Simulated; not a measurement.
Run report: Rh, single-point calculation

- system: Rh (P6₃/mmc, 2 atoms in the cell)
- method: DFT, LDA, plane waves, PAW, no spin polarisation

The structure derives from a Materials Project entry. Some settings of this run were made unusual or wrong on purpose.

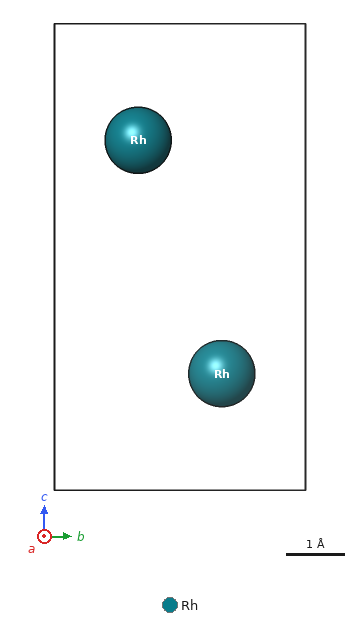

Fig. 1: The structure as given in the input (ball-and-stick view of the cell of the calculation, along the a axis). An atom can appear more than once, as a periodic image.

## The input
```yaml
crystal:
  lattice:
    - [5.04550897, 0.0, 0.0]
    - [-2.52275449, 4.36953894, 0.0]
    - [0.0, 0.0, 8.12372344]
  atoms:
    - { symbol: Rh, position: [0.6666666667, 0.3333333333, 0.75] }
    - { symbol: Rh, position: [0.3333333333, 0.6666666667, 0.25] }
basis:
  ecutwfc: 420
kpoints:
  mp_grid: { grid: [12, 12, 8] }
hamiltonian:
  xc: lda
scf:
  occupations: { method: gaussian, width: 0.15 }
  max_iter: 80
output:
  forces: true
  eigenvalues: true
  stress: true
```

Machine: 2 threads of Arm Neoverse V1, 24 GiB of memory available, shared host.

Command:
```bash
dft run input.yaml --threads 2 --pin off --max-ram 5120MiB --backend cpu --events-out ev --progress --plain --runs-dir out
```

## The program's output
```
Engine: dft, aarch64-unknown-linux-gnu
Pseudopotentials: kind: paw
Pseudopotential: Rh, paw, valence charge 17, recommended cutoff 420 eV (normal), Rh.paw
Functional definition: SPW92
  exchange = slater_x
  correlation = pw_c
Crystal: 2 atoms, lattice volume = 179.100 Å³
Basis set: ecut = 420 eV, 3501 PW (Γ)
Bands: 21, of which v1, the nominal top of the filled ones, is band 17 counted from 1 (16 counted from 0)
Symmetry: 24 space group operations
Space group: P63/mmc (ITA 194), of the structure as read, at distance tolerance 5.6e-5 Å
k-points: 95 of 1152
Non-local potential: Rh, projectors of the file, l = 0: 3, l = 1: 2, l = 2: 2, l = 3: 1
PAW form: soft (Blöchl's): semilocal exchange-correlation on the pseudo side does not see the compensation charge
PAW frozen core: Rh, regenerated for the run's functional, and the local potential with it (the file was generated under x = pbe(κ = 0.804, μ = 0.2195149727645171), c = pbe(β = 0.06672455060314922))
PAW one-centre angular grid: Rh, 590 points (default); XC on 64 Gauss nodes
Initial density: superposition of atomic densities (neutral atoms: chi_scale 0, normalization atom), corrected by the library's trained network
Initial wavefunctions: pseudopotential atomic-orbital guess
Functional: x = slater, c = lda
SCF iter   1: F=—  HF=-12543.029034 eV  |F-HF|=—  |Δ(HF+E_count)|=         —  Δρ=5.96e-3  dr2=1.07e-1  ethr=1.77e-3  ⟨swp⟩=4.7  Hψ=7378  notcnv=0
preconditioner: auto → LDOS  [metal: Δε(μ)=0.008 eV  Ē_g=1.840 eV  σ=0.150 eV  W_gap=0.03  n_scr=22 (ndim 8)  ℏωp=11.8 eV  f_vac=0.461  D(μ)=33.92/eV (n_scr^D=602)  β→1.0]
SCF iter   2: F=—  HF=-12543.016084 eV  |F-HF|=—  |Δ(HF+E_count)|=   1.30e-2  Δρ=2.44e-3  dr2=5.78e-3  ethr=3.16e-4  ⟨swp⟩=2.0  Hψ=3742  notcnv=0
SCF iter   3: F=—  HF=-12543.018052 eV  |F-HF|=—  |Δ(HF+E_count)|=   1.97e-3  Δρ=6.41e-3  dr2=2.96e-2  ethr=1.70e-5  ⟨swp⟩=2.0  Hψ=3738  notcnv=0
SCF iter   4: F=—  HF=-12543.017279 eV  |F-HF|=—  |Δ(HF+E_count)|=   7.73e-4  Δρ=5.64e-3  dr2=2.20e-2  ethr=1.70e-5  ⟨swp⟩=2.1  Hψ=3694  notcnv=0
SCF iter   5: F=—  HF=-12543.015341 eV  |F-HF|=—  |Δ(HF+E_count)|=   1.94e-3  Δρ=1.76e-3  dr2=2.30e-3  ethr=1.70e-5  ⟨swp⟩=1.0  Hψ=1995  notcnv=0
SCF iter   6: F=—  HF=-12543.015124 eV  |F-HF|=—  |Δ(HF+E_count)|=   2.17e-4  Δρ=2.85e-4  dr2=5.25e-5  ethr=6.76e-6  ⟨swp⟩=1.0  Hψ=1995  notcnv=0
SCF iter   7: F=—  HF=-12543.015031 eV  |F-HF|=—  |Δ(HF+E_count)|=   9.31e-5  Δρ=3.42e-5  dr2=5.52e-7  ethr=1.54e-7  ⟨swp⟩=1.1  Hψ=2056  notcnv=0
SCF iter   8: F=—  HF=-12543.015032 eV  |F-HF|=—  |Δ(HF+E_count)|=   5.72e-7  Δρ=1.75e-5  dr2=2.02e-7  ethr=2.94e-10  ⟨swp⟩=4.1  Hψ=6903  notcnv=0
SCF iter   9: F=-12543.015032 eV  HF=-12543.015032 eV  |F-HF|=2.80e-10  |Δ(HF+E_count)|=   1.54e-8  Δρ=1.06e-6  dr2=1.24e-9  ethr=2.94e-10  ⟨swp⟩=4.0  Hψ=7030  notcnv=0
SCF 1 converged in 9 iterations: F = -12543.015032 eV  dr2 = 1.24e-9
  greatest PAW one-centre occupation: 1.000 electrons in one spin orbital (limit 2), on the Rh atom at site 1 (counted from 0), in its partial waves of l = 0
```

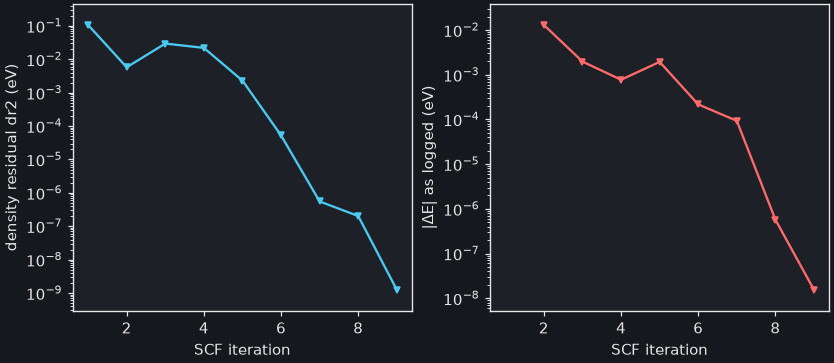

Fig. 2: Convergence of the self-consistent field: density residual dr2 and size of the energy change against the SCF iteration. The residual comes down, with one marked jump up, by a factor of about 5, at step 3.

```
SCF converged after 9 iterations
Free energy (F): -12543.015032 eV
Harris-Foulkes:  -12543.015032 eV  (|F-HF|=2.80e-10)
Internal energy: -12542.637298 eV  (E = F + TS)
E sigma→0 (E₀):  -12542.826165 eV
Entropy (-TS):   -0.377734 eV (-188.867 meV/atom)
Fermi energy:    -0.754380 eV
--- Per-component energies (eV) ---
  E_band       = -863.887263
  E_kinetic    = 1150.449499
  E_local      = -7117.555778  (includes V_loc(G=0)·N_el)
  E_nonlocal   = 743.331484
  E_hartree    = 2729.812696
  E_xc         = -425.334412
  E_vxc        = -535.566627  (∫ρ·V_xc dr)
  E_paw        = -6938.199411  (= ΣΔE_a)
  E_vpaw       = -564.175036  (= ΣTr[D̂ρ^β])
  E_aug_tail   = 0.001573  (compensation charges beyond the density's cutoff)
  E_ewald      = -2686.387912
  E_core_change = 1.244964  (= ΣΔE_core)
  E_smearing   = -0.377734  (= −TS)
  E_closure    = 0.000000  (closes the sum)
  Σ components = -12543.015032   (vs F -12543.015032, Δ=0.00e0)
--- Forces (eV/Å), atoms counted from 1 ---
  atom   1  Rh    -0.00000000     0.00000000     0.00000000
  atom   2  Rh     0.00000000     0.00000000     0.00000000
  max |Σ_I F_I| component: 0.00e0 eV/Å
--- Stress (GPa, compression-positive) ---
       -2.218595      -0.000000      -0.000000
        0.000000      -2.218595       0.000000
       -0.000000       0.000000      -2.313553
  P = ⅓ Tr σ = -2.2502 GPa (-22.502 kbar)
--- Band table (eV; the first three rows and the last of 95) ---
  k-point 0: bands = ["-76.9247", "-76.9247", "-44.9675", "-44.9674", "-44.9658", "-44.9658", "-44.9657", "-44.9657", "-1.5912", "-1.0858", "-0.9376", "-0.9304", "-0.9304", "-0.9142", "-0.9142", "-0.8925", "-0.8925", "-0.8054", "-0.8054", "0.2625", "1.6892"]
  k-point 1: bands = ["-76.9247", "-76.9247", "-44.9675", "-44.9674", "-44.9658", "-44.9658", "-44.9657", "-44.9657", "-1.5565", "-1.0842", "-0.9389", "-0.9342", "-0.9342", "-0.9168", "-0.9168", "-0.8848", "-0.8848", "-0.8069", "-0.8069", "0.0808", "1.9429"]
  k-point 2: bands = ["-76.9247", "-76.9247", "-44.9675", "-44.9674", "-44.9658", "-44.9658", "-44.9657", "-44.9657", "-1.4547", "-1.0817", "-0.9403", "-0.9395", "-0.9395", "-0.9233", "-0.9233", "-0.8683", "-0.8683", "-0.8115", "-0.8115", "-0.2693", "2.5096"]
  k-point 94: bands = ["-76.9247", "-76.9247", "-44.9674", "-44.9674", "-44.9658", "-44.9658", "-44.9658", "-44.9658", "-1.0032", "-1.0032", "-0.9291", "-0.9291", "-0.8930", "-0.8930", "-0.8746", "-0.8746", "-0.8043", "-0.8043", "0.6138", "0.6138", "2.4894"]
```

## Outcome

```csv
quantity,value
outcome,converged
space group (tolerance 0.01 Å),P6₃/mmc (194)
electrons treated,34
free energy,−12543.0150 eV
Fermi energy,−0.754 eV
gap on the k-point mesh,none (metallic)
pressure,−2.25 GPa
largest force (length of the vector),under 0.001 eV/Å
wall time,7.6 s (CPU time 15 s)
peak memory,0.54 GiB
```

## Diagnosis

The input was spoiled on purpose: a lattice typed in bohr (`crystal.lattice`). Numbers in bohr are read as ångström, so the cell is 1.89 times too large and the atoms hardly bond. The program still converged, but the numbers can't be taken as results for the intended system.
